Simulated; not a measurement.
# The cluster CB₃ (doublet): a spread of methods and bases

Aim: run the cluster CB₃ (doublet) under a spread of inputs, and see what each costs and gives.

Program: an electronic-structure code, Gaussian basis. Level of theory: the settings change from run to run. These are calculated values, not measurements.

### Step 1. The relaxed structure

The geometry comes from an earlier relaxation with r2SCAN-D4 in a triple-zeta def2 set; it is a stationary point.

4 atoms, charge 0, spin multiplicity 2.

Atoms are counted from 1 here; the program's logs count them from 0.

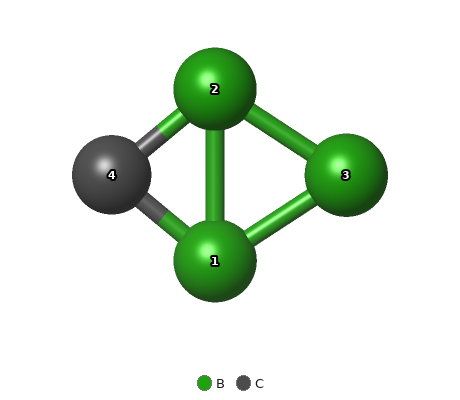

The structure; boron green, carbon dark grey; atoms are numbered from 1 in the order of the file.

### Step 2. wB97X/STO-3G

Options: multiplicity 4.

The input, in.yaml:

```yaml
crystal:
  periodic: [false, false, false]
  atoms:
    - {symbol: B, position_ang: [0.438033, -0.794363, -0.051591]}
    - {symbol: B, position_ang: [-0.560183, 0.713855, 0.044777]}
    - {symbol: B, position_ang: [1.091503, 0.718700, 0.060893]}
    - {symbol: C, position_ang: [-0.969343, -0.638193, -0.054079]}
basis:
  gaussian: {orbitals: STO-3G}
magnetization: {spin_polarized: true, initial_magnetization: 3}
hamiltonian: {xc: {name: wB97X}}
scf: {omitted_lower_state_checks: [starts]}
```

Launch:

```sh
dft run in.yaml --threads 4 --pin off --events-out ev --progress --plain --max-ram 3916MiB
```

Output:

```text
Functional definition: wB97X
  name "wB97X"
  cite "Chai & Head-Gordon, J. Chem. Phys. 128, 084106 (2008) doi:10.1063/1.2834918"
  cite "Becke, J. Chem. Phys. 107, 8554 (1997) doi:10.1063/1.475007"
  parameter omega = 0.3/bohr
  parameter cx = 0.157706
  parameter cx1 = 0.726479
  parameter cx2 = 1.04760
  parameter cx3 = -5.70635
  parameter cx4 = 13.2794
  parameter css1 = -4.33879
  parameter css2 = 18.2308
  parameter css3 = -31.7430
  parameter css4 = 17.2901
  parameter cos1 = 2.37031
  parameter cos2 = -11.3995
  parameter cos3 = 6.58405
  parameter cos4 = -3.78132
  # The coefficients of nought are those of the uniform gas.
  exchange = spin_sum(e_x_unif_sr(omega)*poly(b97_u_x, 1 - cx, cx1, cx2, cx3, cx4)) + cx*exact_x_sr(omega)
      + exact_x_lr(omega)
  correlation = spin_sum(e_c_pw_same_spin*poly(b97_u_same, 1, css1, css2, css3, css4))
      + integral(e_c_pw_opposite_spin*poly(b97_u_opposite, 1, cos1, cos2, cos3, cos4))
these checks for a lower state are left out or cut short: starts
267 factors; integrals over basis functions are off by at most 1.7e-4 eV
88 factors; integrals over basis functions are off by at most 9.1e-7 eV
mean field evaluation 1: about -3011.0135 eV, gradient 1.7e1 eV
mean field evaluation 2: about -3010.5097 eV, gradient 2.1e1 eV
mean field evaluation 4: about -3013.5880 eV, gradient 1.2e0 eV
mean field evaluation 8: about -3013.6376 eV, gradient 1.7e-1 eV
mean field evaluation 16: about -3015.4434 eV, gradient 4.8e-1 eV
mean field -3015.44841226 eV, -110.8156852063 hartree, gradient 5.2e-5 eV, S^2 3.774125; 0 other end points of the search recorded, 0 dependent functions left out
reference -3015.44840290 eV, -110.8156848622 hartree; 12, 9 occupied and 8, 11 virtual orbitals, 267 factors
Total energy: -3015.44840290 eV, -110.8156848622 hartree
Checks for a lower state left out: starts
```

Run time: 0.75 s. Hardware: 4 threads of Arm Neoverse V2, shared host.

⟨S²⟩ 3.774.

### Step 3. RPBE/ANO-RCC-VTZP

Options: multiplicity 4, atoms shaken by 0.03 Å, finite nuclei.

The input, in.yaml:

```yaml
crystal:
  periodic: [false, false, false]
  atoms:
    - {symbol: B, position_ang: [0.391750, -0.739398, -0.089269]}
    - {symbol: B, position_ang: [-0.578059, 0.683863, 0.043068]}
    - {symbol: B, position_ang: [1.096589, 0.702005, 0.076686]}
    - {symbol: C, position_ang: [-0.979378, -0.636210, -0.005089]}
basis:
  gaussian: {orbitals: ANO-RCC-VTZP, nuclear_model: gaussian}
magnetization: {spin_polarized: true, initial_magnetization: 3}
hamiltonian: {xc: {name: RPBE}}
output: {forces: true}
```

Same command.

Output (excerpt; [...] marks lines left out):

```text
Functional definition: RPBE
  name "RPBE"
  cite "Hammer, Hansen & Nørskov, Phys. Rev. B 59, 7413 (1999) doi:10.1103/PhysRevB.59.7413"
  cite "Perdew, Burke & Ernzerhof, Phys. Rev. Lett. 77, 3865 (1996) doi:10.1103/PhysRevLett.77.3865"
[...]
995 factors; their error is unknown
[...]
mean field -3058.76370686 eV, -112.4074929226 hartree, gradient 1.2e-5 eV, S^2 3.761222; 8 other end points of the search recorded, 0 dependent functions left out
[...]
reference -3058.76375400 eV, -112.4074946551 hartree; 12, 9 occupied and 108, 111 virtual orbitals, 995 factors
Total energy: -3058.76375400 eV, -112.4074946551 hartree
Relativity: scalar
Atom 0 at     0.391750    -0.739398    -0.089269 Å, force     4.817844    -0.471281    -0.212171 eV/Å
Atom 1 at    -0.578059     0.683863     0.043068 Å, force     0.303709     4.232922     0.226924 eV/Å
Atom 2 at     1.096589     0.702005     0.076686 Å, force     0.560355    -0.192159    -0.069978 eV/Å
Atom 3 at    -0.979378    -0.636210    -0.005089 Å, force    -5.681908    -3.569482     0.055225 eV/Å
Dipole moment:    -0.014991     0.046590    -0.025241 e Å
```

It took 2.9 s on 4 threads of Arm Neoverse V2, shared host.

Largest force 6.710 eV/Å, dipole 0.26 D, ⟨S²⟩ 3.761.

### Step 4. wB97X-V/def2-TZVP

Set apart from the defaults: charge +1, multiplicity 1, a point charge of 2.00 e beside it.

The input, in.yaml:

```yaml
crystal:
  periodic: [false, false, false]
  atoms:
    - {symbol: B, position_ang: [0.438033, -0.794363, -0.051591]}
    - {symbol: B, position_ang: [-0.560183, 0.713855, 0.044777]}
    - {symbol: B, position_ang: [1.091503, 0.718700, 0.060893]}
    - {symbol: C, position_ang: [-0.969343, -0.638193, -0.054079]}
basis:
  gaussian: {orbitals: def2-TZVP, point_charges: [{charge: 2.00, position_ang: [3.708, 0.599, -0.828]}]}
total_charge: 1
hamiltonian: {xc: {name: wB97X-V}}
scf: {omitted_lower_state_checks: [starts]}
```

Same command.

Output (excerpt; [...] marks lines left out):

```text
Functional definition: wB97X-V
  name "wB97X-V"
  cite "Mardirossian & Head-Gordon, Phys. Chem. Chem. Phys. 16, 9904 (2014) doi:10.1039/C3CP54374A"
  cite "Becke, J. Chem. Phys. 107, 8554 (1997) doi:10.1063/1.475007"
  cite "Vydrov & Van Voorhis, J. Chem. Phys. 133, 244103 (2010) doi:10.1063/1.3521275"
[...]
      + integral(e_c_pw_opposite_spin*poly(b97_u_opposite, cos0, cos1)) + vv10(b, c)
[...]
687 factors; their error is unknown
177 factors; integrals over basis functions are off by at most 9.1e-6 eV
[...]
a density is far from that of the atoms, so the factors are made again for it
828 factors; integrals over basis functions are off by at most 8.4e-4 eV
187 factors; integrals over basis functions are off by at most 9.1e-6 eV
mean field -3043.18178791 eV, -111.8348679630 hartree, gradient 2.7e-5 eV, S^2 0.000000; 0 other end points of the search recorded, 0 dependent functions left out
reference -3043.18178602 eV, -111.8348678935 hartree; 10, 10 occupied and 114, 114 virtual orbitals, 828 factors
Total energy: -3043.18178602 eV, -111.8348678935 hartree
Checks for a lower state left out: starts
```

It took 2.4 s on 4 threads of Arm Neoverse V2, shared host.

### Step 5. wB97X/def2-mTZVPP

This run has atoms shaken by 0.15 Å.

The input, in.yaml:

```yaml
crystal:
  periodic: [false, false, false]
  atoms:
    - {symbol: B, position_ang: [0.293780, -0.899463, -0.186283]}
    - {symbol: B, position_ang: [-0.382274, 0.653001, -0.073370]}
    - {symbol: B, position_ang: [1.006634, 0.661053, -0.140495]}
    - {symbol: C, position_ang: [-0.756289, -0.839662, 0.141951]}
basis:
  gaussian: {orbitals: def2-mTZVPP}
magnetization: {spin_polarized: true, initial_magnetization: 1}
hamiltonian: {xc: {name: wB97X}}
```

The command is unchanged.

Output (excerpt; [...] marks lines left out):

```text
Functional definition: wB97X
  name "wB97X"
  cite "Chai & Head-Gordon, J. Chem. Phys. 128, 084106 (2008) doi:10.1063/1.2834918"
  cite "Becke, J. Chem. Phys. 107, 8554 (1997) doi:10.1063/1.475007"
[...]
  # The coefficients of nought are those of the uniform gas.
[...]
      + exact_x_lr(omega)
[...]
      + integral(e_c_pw_opposite_spin*poly(b97_u_opposite, 1, cos1, cos2, cos3, cos4))
706 factors; their error is unknown
148 factors; integrals over basis functions are off by at most 9.1e-6 eV
[...]
mean field -3052.71240028 eV, -112.1851115075 hartree, gradient 3.2e-5 eV, S^2 0.830458; 4 other end points of the search recorded, 0 dependent functions left out
reference -3052.71237648 eV, -112.1851106329 hartree; 11, 10 occupied and 65, 66 virtual orbitals, 706 factors
Total energy: -3052.71237648 eV, -112.1851106329 hartree
```

It took 3.5 s on 4 threads of Arm Neoverse V2, shared host.

⟨S²⟩ 0.830.

### Step 6. All runs side by side

| level | charge | multiplicity | geometry | functions | energy (eV) | time |
| --- | --- | --- | --- | --- | --- | --- |
| wB97X/STO-3G | 0 | 4 | relaxed | 20 | -3015.448 | 0.75 s |
| RPBE/ANO-RCC-VTZP | 0 | 4 | shaken | 120 | -3058.764 | 2.9 s |
| wB97X-V/def2-TZVP | 1 | 1 | relaxed, point charge | 124 | -3043.182 | 2.4 s |
| wB97X/def2-mTZVPP | 0 | 2 | shaken | 76 | -3052.712 | 3.5 s |

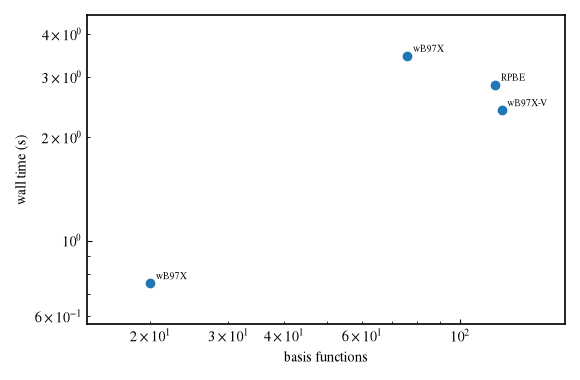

Wall time against the number of basis functions (shared host).

### Step 7. What came out

| quantity | value |
| --- | --- |
| runs | 4 |
| quickest | wB97X/STO-3G, 0.75 s |
| slowest | wB97X/def2-mTZVPP, 3.5 s |

**Reading.** The runs differ in state or geometry as well as level, so their energies can't be set against each other. wB97X/def2-mTZVPP took 5 times as long as wB97X/STO-3G. The jobs differ in tasks and options as well as level.
